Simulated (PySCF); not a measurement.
# CS (carbon monosulfide): CAM-B3LYP/cc-pVTZ

What is the vertical ionisation energy of CS (carbon monosulfide) at CAM-B3LYP/cc-pVTZ? 

The results are computed with PySCF 2.14.0.

5 further runs of the same task are left out: 5 set aside as unsound or not needed.

**The experiment to reproduce.**

NIST CCCBDB quotes, for the gas: dipole moment 1.98 D.

The results are compared with them further down.

### 1 The molecule

CS: 2 atoms, total charge 0, spin state singlet. As SMILES, `[C-]#[S+]`. Geometry: the measured bond length.

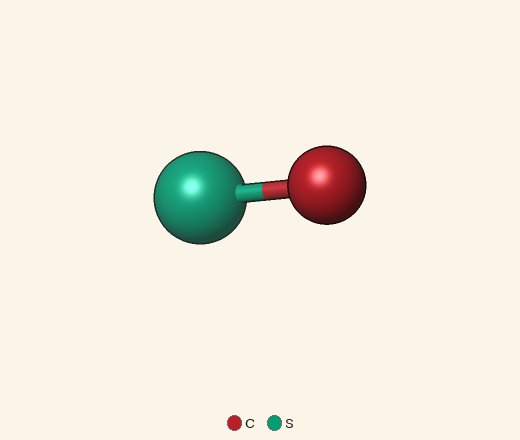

Viewed from a chosen angle; carbon red, sulfur teal.

### 2 A single-point energy at CAM-B3LYP/cc-pVTZ

Input file job.py:

```python
from pyscf import gto, dft

mol = gto.Mole()
mol.atom = [
    ('C', (0.000000, 0.000000, 0.000000)),
    ('S', (0.000000, 0.000000, 1.534941)),
]
mol.basis = 'cc-pvtz'
mol.max_memory = 1860
mol.verbose = 4
mol.build()

mf = dft.RKS(mol, xc='cam-b3lyp')
mf.grids.level = 5
mf.conv_tol = 1e-10
mf.kernel()
if not mf.converged:
    mf = mf.newton().run(mf.mo_coeff, mf.mo_occ)

etot = mf.e_tot
print('E(%s) = %.9f' % ('CAM-B3LYP', etot))
```

On the command line:

```
OMP_NUM_THREADS=1 python job.py
```

The log of the run:

```text
PySCF version 2.14.0

[INPUT] num. atoms = 2
[INPUT] num. electrons = 22
[INPUT] charge = 0
[INPUT] spin (= nelec alpha-beta = 2S) = 0
[INPUT] symmetry False subgroup None
[INPUT] Mole.unit = angstrom
[INPUT] Symbol           X                Y                Z      unit          X                Y                Z       unit  Magmom
[INPUT]  1 C      0.000000000000   0.000000000000   0.000000000000 AA    0.000000000000   0.000000000000   0.000000000000 Bohr   0.0
[INPUT]  2 S      0.000000000000   0.000000000000   1.534941000000 AA    0.000000000000   0.000000000000   2.900618107366 Bohr   0.0

nuclear repulsion = 33.0963940948349
number of shells = 18
number of NR pGTOs = 101
number of NR cGTOs = 64
basis = cc-pvtz
ecp = {}

******** <class 'pyscf.dft.rks.RKS'> ********
method = RKS
initial guess = minao
damping factor = 0
level_shift factor = 0
DIIS = <class 'pyscf.scf.diis.CDIIS'>
diis_start_cycle = 1
diis_space = 8
diis_damp = 0
SCF conv_tol = 1e-10
SCF conv_tol_grad = None
SCF max_cycles = 50
direct_scf = True
direct_scf_tol = 1e-13
XC library pyscf.dft.libxc version 7.0.0
    S. Lehtola, C. Steigemann, M. J.T. Oliveira, and M. A.L. Marques.,  SoftwareX 7, 1–5 (2018)
XC functionals = cam-b3lyp
    T. Yanai, D. P. Tew, and N. C. Handy.,  Chem. Phys. Lett. 393, 51 (2004)
radial grids:
    Treutler-Ahlrichs [JCP 102, 346 (1995); DOI:10.1063/1.469408] (M4) radial grids

becke partition: Becke, JCP 88, 2547 (1988); DOI:10.1063/1.454033
pruning grids: <function nwchem_prune>
grids dens level: 5
symmetrized grids: False
atomic radii adjust function: <function treutler_atomic_radii_adjust>
small_rho_cutoff = 0
Set gradient conv threshold to 1e-05
Initial guess from minao.
tot grids = 86032
init E= -436.28984906375
  HOMO = -0.304900194719442  LUMO = -0.0887492481943227  gap/eV = 5.88177
cycle= 1 E= -436.220322578438  delta_E= 0.0695  |g|= 0.158  |ddm|= 1.35
  HOMO = -0.40541978369389  LUMO = -0.0545965117826078  gap/eV = 9.54639
cycle= 2 E= -436.211322465661  delta_E= 0.009  |g|= 0.243  |ddm|= 0.221
  HOMO = -0.377466807293504  LUMO = -0.0389564256423555  gap/eV = 9.21134
cycle= 3 E= -436.226891312964  delta_E= -0.0156  |g|= 0.0285  |ddm|= 0.151
  HOMO = -0.379033182406836  LUMO = -0.0372494598990865  gap/eV = 9.30041
cycle= 4 E= -436.227110638298  delta_E= -0.000219  |g|= 0.00388  |ddm|= 0.0216
  HOMO = -0.380162277340724  LUMO = -0.0381269072831591  gap/eV = 9.30726
cycle= 5 E= -436.227116031104  delta_E= -5.39e-06  |g|= 0.000963  |ddm|= 0.00523
  HOMO = -0.379998208091235  LUMO = -0.0379699191383883  gap/eV = 9.30706
cycle= 6 E= -436.227116498879  delta_E= -4.68e-07  |g|= 0.000314  |ddm|= 0.00163
  HOMO = -0.380028831086836  LUMO = -0.0379912317596532  gap/eV = 9.30732
cycle= 7 E= -436.227116540457  delta_E= -4.16e-08  |g|= 5.86e-05  |ddm|= 0.000455
  HOMO = -0.380042504984406  LUMO = -0.0379961377730391  gap/eV = 9.30756
cycle= 8 E= -436.227116541974  delta_E= -1.52e-09  |g|= 5.72e-06  |ddm|= 0.000114
  HOMO = -0.380042691060599  LUMO = -0.0379958708449432  gap/eV = 9.30757
cycle= 9 E= -436.227116541993  delta_E= -1.93e-11  |g|= 1.64e-06  |ddm|= 1.12e-05
  HOMO = -0.380042950835617  LUMO = -0.0379958958345329  gap/eV = 9.30757
Extra cycle  E= -436.227116541992  delta_E= 1.02e-12  |g|= 2.6e-06  |ddm|= 2.87e-06
converged SCF energy = -436.227116541992
E(CAM-B3LYP) = -436.227116542
```

Wall time 5.7 s (1 thread of Arm Neoverse V1, shared host); peak memory 0.3 GiB.

### 3 The doublet cation, same level

Input file input.py:

```python
from pyscf import gto, dft

mol = gto.M(
    atom='''
C        0.000000       0.000000       0.000000
S        0.000000       0.000000       1.534941
''',
    basis='cc-pvtz',
    charge=1,
    verbose=3,
    spin=1,
    max_memory=1860,
)

ks = dft.UKS(mol)
ks.xc = 'cam-b3lyp'
ks.grids.level = 5
ks.conv_tol = 1e-10
ks.kernel()
if not ks.converged:
    ks = ks.newton().run(ks.mo_coeff, ks.mo_occ)

e_tot = ks.e_tot
print('E = %.10f Eh' % e_tot)
```

On the command line:

```
OMP_NUM_THREADS=1 python input.py
```

The log of the run:

```text
WARN: HOMO -0.304900194719443 >= LUMO -0.304900194719441

converged SCF energy = -435.803171057283  <S^2> = 0.81916529  2S+1 = 2.068009
E = -435.8031710573 Eh
```

Run time: 11 s. Hardware: 1 thread of Arm Neoverse V1, shared host; peak memory 0.31 GiB.

### 4 What came out

At CAM-B3LYP/cc-pVTZ:

| quantity | value |
| --- | --- |
| singlet CS: total energy | -436.22712 Eh |
| singlet CS: dipole moment | 1.88 D |
| singlet CS: HOMO energy | -10.34 eV |
| singlet CS: LUMO energy | -1.03 eV |
| singlet CS: HOMO–LUMO gap | 9.31 eV |
| doublet cation: total energy | -435.80317 Eh |
| doublet cation: HOMO energy (highest over α and β) | -19.57 eV |
| doublet cation: LUMO energy (lowest over α and β) | -12.64 eV |
| doublet cation: ⟨S²⟩ | 0.819 |
| vertical ionisation energy (to the doublet cation) | 11.536 eV |

What this shows: The vertical ionisation energy comes to 11.54 eV (1113 kJ/mol). −ε(HOMO) before ionisation, 10.34 eV, is 1.19 eV below this ionisation energy. At CAM-B3LYP/cc-pVTZ: Experiment gives 1.98 D for the dipole moment (NIST CCCBDB), so the computed value is 0.10 D (5 %) too low.
